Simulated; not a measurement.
**Geometry relaxation of CH4GeO**

The run: geometry relaxation of CH4GeO. Method and program: RKS PBE0-D4/def2-TZVP.

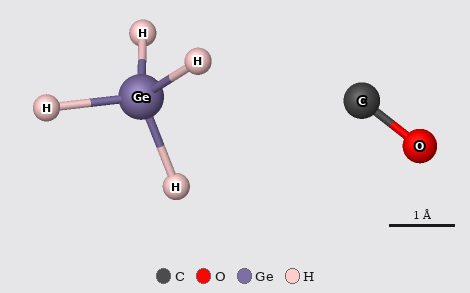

**Figure 1.** The structure as given in the input (ball-and-stick view, seen at a tilt). Sticks mark near contacts. Bond lengths as drawn: C–O 1.14 Å and Ge–H 1.55 Å.

**The input**
```yaml
crystal:
  periodic: [false, false, false]
  atoms:
    - {symbol: C, position_ang: [-0.369383, -0.491684, -2.342236]}
    - {symbol: O, position_ang: [-0.291740, 0.018342, -3.360315]}
    - {symbol: Ge, position_ang: [0.130831, 0.091001, 1.138301]}
    - {symbol: H, position_ang: [0.936039, 1.003717, 0.180169]}
    - {symbol: H, position_ang: [-1.380534, 0.232064, 0.837675]}
    - {symbol: H, position_ang: [0.405839, 0.526277, 2.600754]}
    - {symbol: H, position_ang: [0.568947, -1.379717, 0.945553]}
basis:
  gaussian: {orbitals: def2-TZVP}
hamiltonian: {xc: pbe0, dispersion: d4}
relax: {f_tol: 0.005, max_steps: 200}
```

Hardware: 4 threads of AMD EPYC, 15 GiB of memory available, shared host.

Launch command:
```bash
dft run in.yaml --threads 4 --pin off --events-out ev --progress --plain --max-ram 9574MiB
```

**What the program printed**
```
Functional definition: PBE0
  name "PBE0"
  cite "Adamo & Barone, J. Chem. Phys. 110, 6158 (1999) doi:10.1063/1.478522"
  cite "Perdew, Burke & Ernzerhof, Phys. Rev. Lett. 77, 3865 (1996) doi:10.1103/PhysRevLett.77.3865"
  parent pbe
  parameter a = 0.25
  parameter kappa = 0.804
  parameter beta = 0.06672455060314922
  exchange = (1 - a)*pbe_x(kappa = kappa, mu = beta*pi^2/3) + a*exact_x
  correlation = pbe_c(beta = beta)
908 factors; their error is unknown
mean field evaluation 1: about -59654.7534 eV, gradient 3.6e1 eV
mean field evaluation 2: about -59650.2962 eV, gradient 6.3e1 eV
mean field evaluation 4: about -59656.5635 eV, gradient 2.0e0 eV
mean field evaluation 8: about -59656.8486 eV, gradient 1.4e-2 eV
mean field -59656.84855030 eV, -2192.3487473592 hartree, gradient 3.4e-5 eV, S^2 0.000000; 0 other end points of the search recorded, 0 dependent functions left out
the calculation of the forces begins
reference -59656.84857997 eV, -2192.3487484495 hartree; 25, 25 occupied and 109, 109 virtual orbitals, 908 factors
relax step   1: F+E_penalty+E_count = -59656.91586525 eV  Δ(F+E_penalty+E_count) = +0.000e0 eV  max|allowed force component| = 1.945e0 eV/Å  Δτ_max = 0.0000 Å  (24 SCF iters, accepted)
these checks for a lower state are left out or cut short: starts, cluster_reference, orbital_swaps, neighbouring_geometries, increment
908 factors; their error is unknown
mean field evaluation 16: about -59656.5947 eV, gradient 1.5e-1 eV
mean field -59656.87782209 eV, -2192.3498230778 hartree, gradient 1.7e-5 eV, S^2 0.000000; 0 other end points of the search recorded, 0 dependent functions left out
[... from here on the field's lines of each further geometry are left out, up to the last ...]
relax step   2: F+E_penalty+E_count = -59656.94219369 eV  Δ(F+E_penalty+E_count) = -2.633e-2 eV  max|allowed force component| = 3.862e-1 eV/Å  Δτ_max = 0.1421 Å  (28 SCF iters, accepted)
relax step   3: F+E_penalty+E_count = -59656.92906869 eV  Δ(F+E_penalty+E_count) = +1.313e-2 eV  max|allowed force component| = 1.717e0 eV/Å  Δτ_max = 0.1154 Å  (33 SCF iters, rejected (line search))
relax step   4: F+E_penalty+E_count = -59656.94345887 eV  Δ(F+E_penalty+E_count) = -1.265e-3 eV  max|allowed force component| = 1.304e-1 eV/Å  Δτ_max = 0.0577 Å  (29 SCF iters, accepted)
relax step   5: F+E_penalty+E_count = -59656.94369460 eV  Δ(F+E_penalty+E_count) = -2.357e-4 eV  max|allowed force component| = 1.900e-2 eV/Å  Δτ_max = 0.0125 Å  (29 SCF iters, accepted)
relax step   6: F+E_penalty+E_count = -59656.94380884 eV  Δ(F+E_penalty+E_count) = -1.142e-4 eV  max|allowed force component| = 4.433e-3 eV/Å  Δτ_max = 0.0164 Å  (29 SCF iters, accepted)
relax step   7: F+E_penalty+E_count = -59656.94381276 eV  Δ(F+E_penalty+E_count) = -3.923e-6 eV  max|allowed force component| = 1.417e-1 eV/Å  Δτ_max = 0.0325 Å  (29 SCF iters, accepted)
relax step   8: F+E_penalty+E_count = -59656.94391699 eV  Δ(F+E_penalty+E_count) = -1.042e-4 eV  max|allowed force component| = 5.372e-2 eV/Å  Δτ_max = 0.0129 Å  (28 SCF iters, accepted)
relax step   9: F+E_penalty+E_count = -59656.94395884 eV  Δ(F+E_penalty+E_count) = -4.185e-5 eV  max|allowed force component| = 2.386e-3 eV/Å  Δτ_max = 0.0063 Å  (28 SCF iters, accepted)
relax step  10: F+E_penalty+E_count = -59656.94403231 eV  Δ(F+E_penalty+E_count) = -7.347e-5 eV  max|allowed force component| = 4.966e-3 eV/Å  Δτ_max = 0.0177 Å  (29 SCF iters, accepted)
relax step  11: F+E_penalty+E_count = -59656.94268437 eV  Δ(F+E_penalty+E_count) = +1.348e-3 eV  max|allowed force component| = 5.877e-1 eV/Å  Δτ_max = 0.0948 Å  (27 SCF iters, rejected (line search))
relax step  12: F+E_penalty+E_count = -59656.94406570 eV  Δ(F+E_penalty+E_count) = -3.339e-5 eV  max|allowed force component| = 1.587e-1 eV/Å  Δτ_max = 0.0464 Å  (29 SCF iters, accepted)
relax step  13: F+E_penalty+E_count = -59656.94419840 eV  Δ(F+E_penalty+E_count) = -1.327e-4 eV  max|allowed force component| = 7.679e-2 eV/Å  Δτ_max = 0.0132 Å  (29 SCF iters, accepted)
the calculation of the forces begins
reference -59656.88020765 eV, -2192.3499107452 hartree; 25, 25 occupied and 109, 109 virtual orbitals, 908 factors
relax step  14: F+E_penalty+E_count = -59656.94428471 eV  Δ(F+E_penalty+E_count) = -8.631e-5 eV  max|allowed force component| = 1.761e-3 eV/Å  Δτ_max = 0.0189 Å  (29 SCF iters, accepted)
```

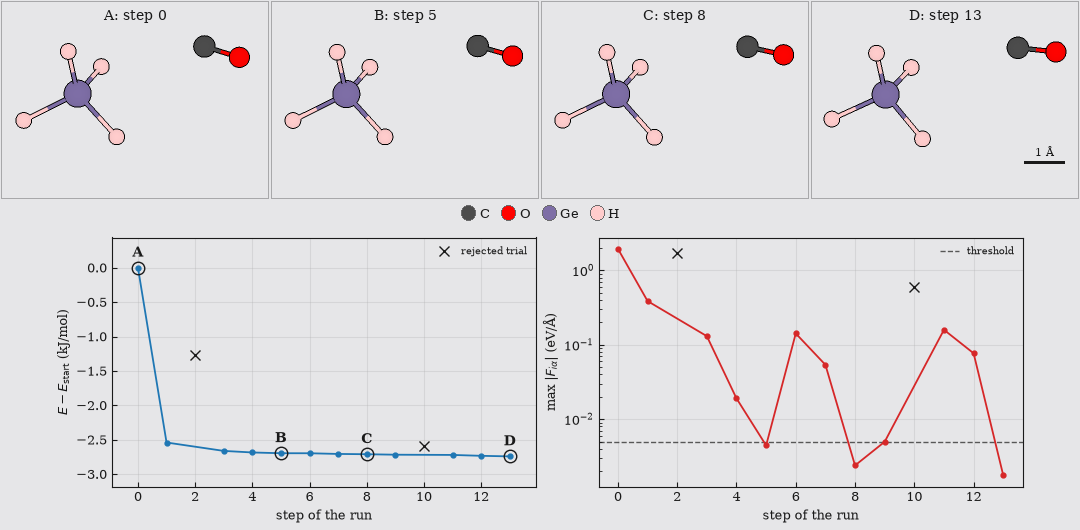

**Figure 2.** Frames of the relaxation (ball-and-stick view, seen at a tilt) above the curves, on which the letters mark them (the first geometry is step 0 here and step 1 in the log).

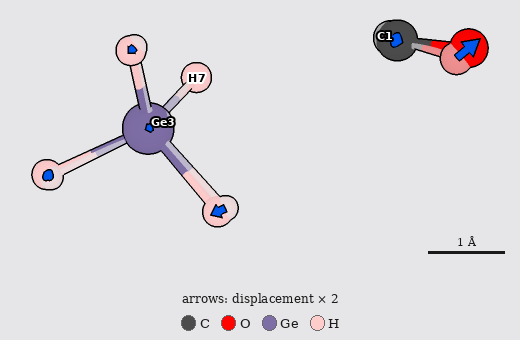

**Figure 3.** Start (faint) and end (solid) with the displacements as blue arrows, magnified 2 times (ball-and-stick view, seen at a tilt). The two geometries are laid on each other by the best rigid fit. The energy falls by 2.74 kJ/mol in 13 geometry steps. The largest force component goes from 1.9 to 0.0018 eV/Å. The line search rejected the trial steps at points 2, 10 (counted from 0) and went back. O2 moves most after the best rigid fit: 0.21 Å. Largest moves by element: O 0.21 Å, C 0.12 Å, H 0.12 Å, Ge 0.06 Å. Distances before and after: C1–O2 1.141 → 1.123 Å, Ge3–H6 1.550 → 1.536 Å, Ge3–H4 1.549 → 1.535 Å. (Atoms are counted from 1 in the order of the input.)

```
908 factors; their error is unknown
mean field -59656.88017801 eV, -2192.3499096561 hartree, gradient 2.6e-5 eV, S^2 0.000000; 1 other end points of the search recorded, 0 dependent functions left out
the calculation of the forces begins
reference -59656.88020765 eV, -2192.3499107452 hartree; 25, 25 occupied and 109, 109 virtual orbitals, 908 factors
Total energy: -59656.94431435 eV, -2192.3522666232 hartree
Atom 0 at    -0.367092    -0.424686    -2.446853 Å, force     0.000255     0.000295     0.001470 eV/Å
Atom 1 at    -0.332188    -0.110846    -3.524683 Å, force    -0.000467    -0.000927    -0.001196 eV/Å
Atom 2 at     0.138816     0.104983     1.192207 Å, force     0.000716     0.001761    -0.000527 eV/Å
Atom 3 at     0.947120     1.046064     0.288578 Å, force    -0.000517    -0.000286     0.001198 eV/Å
Atom 4 at    -1.356488     0.260549     0.888015 Å, force    -0.000187     0.000542    -0.000590 eV/Å
Atom 5 at     0.399961     0.469045     2.661380 Å, force    -0.000169    -0.001216     0.000340 eV/Å
Atom 6 at     0.569869    -1.345109     0.941256 Å, force     0.000368    -0.000169    -0.000695 eV/Å
Dipole moment:    -0.006800    -0.006364    -0.051720 e Å
```

**Trajectory as extended XYZ (Å, eV, eV/Å), 14 frames, from step=1 to step=14**
```
7
Properties=species:S:1:pos:R:3:forces:R:3 step=1 energy=-59656.91587
C    -0.3694   -0.4917   -2.3422    0.1447   0.9629  -1.9452
O    -0.2917    0.0183   -3.3603   -0.1477  -0.9662   1.9248
Ge    0.1308    0.0910    1.1383    0.0087   0.0156   0.0348
H     0.9360    1.0037    0.1802   -0.1218  -0.1387   0.1420
H    -1.3805    0.2321    0.8377    0.2243  -0.0217   0.0422
H     0.4058    0.5263    2.6008   -0.0429  -0.0704  -0.2266
H     0.5689   -1.3797    0.9456   -0.0653   0.2185   0.0280
7
Properties=species:S:1:pos:R:3:forces:R:3 step=2 energy=-59656.94219
C    -0.3954   -0.5410   -2.4729    0.0447   0.2423  -0.3809
O    -0.2934    0.0379   -3.4343   -0.0430  -0.2383   0.3862
Ge    0.1367    0.0979    1.1812    0.0024   0.0038  -0.0028
H     0.9345    1.0014    0.2281   -0.0122  -0.0150   0.0144
H    -1.3621    0.2370    0.8792    0.0208  -0.0029   0.0069
H     0.4093    0.5281    2.6316   -0.0066  -0.0091  -0.0297
H     0.5705   -1.3612    0.9871   -0.0061   0.0192   0.0059
7
Properties=species:S:1:pos:R:3:forces:R:3 step=3 energy=-59656.92907 accepted=F
C    -0.3586   -0.4469   -2.4172    0.0602   0.6733  -1.7168
O    -0.3197   -0.0281   -3.4752   -0.0625  -0.6771   1.7114
Ge    0.1348    0.0925    1.1777   -0.0007   0.0059  -0.0167
H     0.9304    0.9927    0.2264    0.0259   0.0285  -0.0213
H    -1.3604    0.2310    0.8780   -0.0476   0.0037  -0.0077
H     0.4062    0.5219    2.6234    0.0104   0.0152   0.0574
H     0.5674   -1.3631    0.9868    0.0142  -0.0495  -0.0064
7
Properties=species:S:1:pos:R:3:forces:R:3 step=4 energy=-59656.94346
C    -0.3817   -0.5021   -2.4326   -0.0095  -0.0634   0.1291
O    -0.2985    0.0145   -3.4252    0.0095   0.0642  -0.1304
Ge    0.1353    0.0954    1.1724   -0.0060  -0.0089  -0.0277
H     0.9302    0.9951    0.2179    0.0165   0.0185  -0.0084
H    -1.3608    0.2325    0.8696   -0.0245   0.0040   0.0035
H     0.4073    0.5260    2.6191    0.0052   0.0088   0.0291
H     0.5681   -1.3614    0.9786    0.0087  -0.0232   0.0048
7
Properties=species:S:1:pos:R:3:forces:R:3 step=5 energy=-59656.94370
C    -0.3786   -0.4955   -2.4348    0.0020   0.0095  -0.0124
O    -0.3022    0.0087   -3.4356   -0.0021  -0.0091   0.0114
Ge    0.1353    0.0949    1.1737   -0.0027  -0.0035  -0.0139
H     0.9316    0.9961    0.2208    0.0083   0.0092  -0.0053
H    -1.3618    0.2328    0.8728   -0.0134   0.0018   0.0002
H     0.4072    0.5256    2.6211    0.0033   0.0053   0.0190
H     0.5686   -1.3626    0.9818    0.0045  -0.0133   0.0010
7
Properties=species:S:1:pos:R:3:forces:R:3 step=6 energy=-59656.94381
C    -0.3771   -0.4842   -2.4342    0.0010   0.0041  -0.0044
O    -0.3042   -0.0032   -3.4466   -0.0012  -0.0042   0.0032
Ge    0.1352    0.0949    1.1747   -0.0003   0.0001   0.0023
H     0.9325    0.9992    0.2245    0.0003   0.0006   0.0006
H    -1.3629    0.2337    0.8759    0.0001   0.0001  -0.0007
H     0.4074    0.5226    2.6244    0.0001  -0.0007  -0.0005
H     0.5690   -1.3630    0.9811    0.0001   0.0000  -0.0005
7
Properties=species:S:1:pos:R:3:forces:R:3 step=7 energy=-59656.94381
C    -0.3736   -0.4656   -2.4377    0.0087   0.0609  -0.1417
O    -0.3106   -0.0247   -3.4702   -0.0092  -0.0619   0.1409
Ge    0.1356    0.0954    1.1795    0.0033   0.0050   0.0116
H     0.9345    1.0043    0.2346   -0.0045  -0.0049   0.0041
H    -1.3628    0.2360    0.8810    0.0077  -0.0010  -0.0004
H     0.4073    0.5169    2.6321   -0.0033  -0.0055  -0.0129
H     0.5696   -1.3622    0.9806   -0.0028   0.0074  -0.0015
7
Properties=species:S:1:pos:R:3:forces:R:3 step=8 energy=-59656.94392
C    -0.3695   -0.4555   -2.4309    0.0022   0.0201  -0.0537
O    -0.3146   -0.0334   -3.4707   -0.0031  -0.0220   0.0514
Ge    0.1358    0.0954    1.1790   -0.0004   0.0011  -0.0034
H     0.9350    1.0044    0.2352    0.0019   0.0024   0.0021
H    -1.3616    0.2360    0.8780   -0.0020   0.0011   0.0005
H     0.4056    0.5146    2.6315    0.0003  -0.0003   0.0035
H     0.5693   -1.3615    0.9778    0.0012  -0.0023  -0.0004
7
Properties=species:S:1:pos:R:3:forces:R:3 step=9 energy=-59656.94396
C    -0.3742   -0.4595   -2.4320    0.0000  -0.0007   0.0005
O    -0.3112   -0.0354   -3.4701   -0.0006  -0.0006  -0.0024
Ge    0.1361    0.0967    1.1789   -0.0013  -0.0012  -0.0006
H     0.9356    1.0091    0.2387    0.0014   0.0018   0.0016
H    -1.3614    0.2385    0.8784   -0.0004   0.0008   0.0002
H     0.4055    0.5103    2.6332    0.0004   0.0000   0.0014
H     0.5695   -1.3597    0.9728    0.0004  -0.0001  -0.0007
7
Properties=species:S:1:pos:R:3:forces:R:3 step=10 energy=-59656.94403
C    -0.3744   -0.4583   -2.4383    0.0003  -0.0006   0.0043
O    -0.3146   -0.0479   -3.4820   -0.0005   0.0001  -0.0050
Ge    0.1366    0.0988    1.1823    0.0020   0.0003   0.0013
H     0.9384    1.0182    0.2507   -0.0009  -0.0005   0.0007
H    -1.3605    0.2442    0.8814    0.0015   0.0000  -0.0001
H     0.4049    0.5014    2.6401   -0.0011  -0.0019  -0.0011
H     0.5697   -1.3564    0.9657   -0.0012   0.0028  -0.0002
7
Properties=species:S:1:pos:R:3:forces:R:3 step=11 energy=-59656.94268 accepted=F
C    -0.3720   -0.4368   -2.4576    0.0218   0.1755  -0.5852
O    -0.3347   -0.1204   -3.5398   -0.0211  -0.1741   0.5877
Ge    0.1402    0.1092    1.1966    0.0181   0.0014   0.0147
H     0.9528    1.0626    0.3073   -0.0137  -0.0191   0.0120
H    -1.3545    0.2709    0.8912    0.0044  -0.0008  -0.0021
H     0.3979    0.4542    2.6727   -0.0041  -0.0060  -0.0276
H     0.5703   -1.3396    0.9294   -0.0053   0.0232   0.0005
7
Properties=species:S:1:pos:R:3:forces:R:3 step=12 energy=-59656.94407
C    -0.3718   -0.4465   -2.4463    0.0078   0.0564  -0.1581
O    -0.3257   -0.0836   -3.5096   -0.0076  -0.0562   0.1587
Ge    0.1385    0.1038    1.1890    0.0043  -0.0010   0.0043
H     0.9455    1.0392    0.2775   -0.0037  -0.0051   0.0042
H    -1.3572    0.2568    0.8853    0.0008   0.0003  -0.0014
H     0.4009    0.4785    2.6556   -0.0005  -0.0011  -0.0066
H     0.5698   -1.3483    0.9484   -0.0011   0.0067  -0.0011
7
Properties=species:S:1:pos:R:3:forces:R:3 step=13 energy=-59656.94420
C    -0.3697   -0.4376   -2.4444    0.0035   0.0262  -0.0766
O    -0.3281   -0.0957   -3.5141   -0.0036  -0.0262   0.0768
Ge    0.1380    0.1041    1.1896    0.0088   0.0041   0.0029
H     0.9463    1.0430    0.2829   -0.0049  -0.0051   0.0027
H    -1.3575    0.2594    0.8855    0.0036  -0.0016   0.0005
H     0.4009    0.4739    2.6576   -0.0036  -0.0049  -0.0074
H     0.5701   -1.3469    0.9429   -0.0039   0.0076   0.0011
7
Properties=species:S:1:pos:R:3:forces:R:3 step=14 energy=-59656.94428
C    -0.3671   -0.4247   -2.4469    0.0003   0.0003   0.0015
O    -0.3322   -0.1108   -3.5247   -0.0005  -0.0009  -0.0012
Ge    0.1388    0.1050    1.1922    0.0007   0.0018  -0.0005
H     0.9471    1.0461    0.2886   -0.0005  -0.0003   0.0012
H    -1.3565    0.2605    0.8880   -0.0002   0.0005  -0.0006
H     0.4000    0.4690    2.6614   -0.0002  -0.0012   0.0003
H     0.5699   -1.3451    0.9413    0.0004  -0.0002  -0.0007
```

**Summary**

- outcome: converged
- total energy: −59656.9443 eV
- mean-field energy: −59656.8802 eV
- dispersion energy: −0.0641 eV
- SCF solution under orbital rotations: stable
- largest force (length of the vector) at the end: 0.002 eV/Å
- dipole moment: 0.25 D
- wall time: 7.5 s (CPU time 25 s)
- peak memory: 0.26 GiB
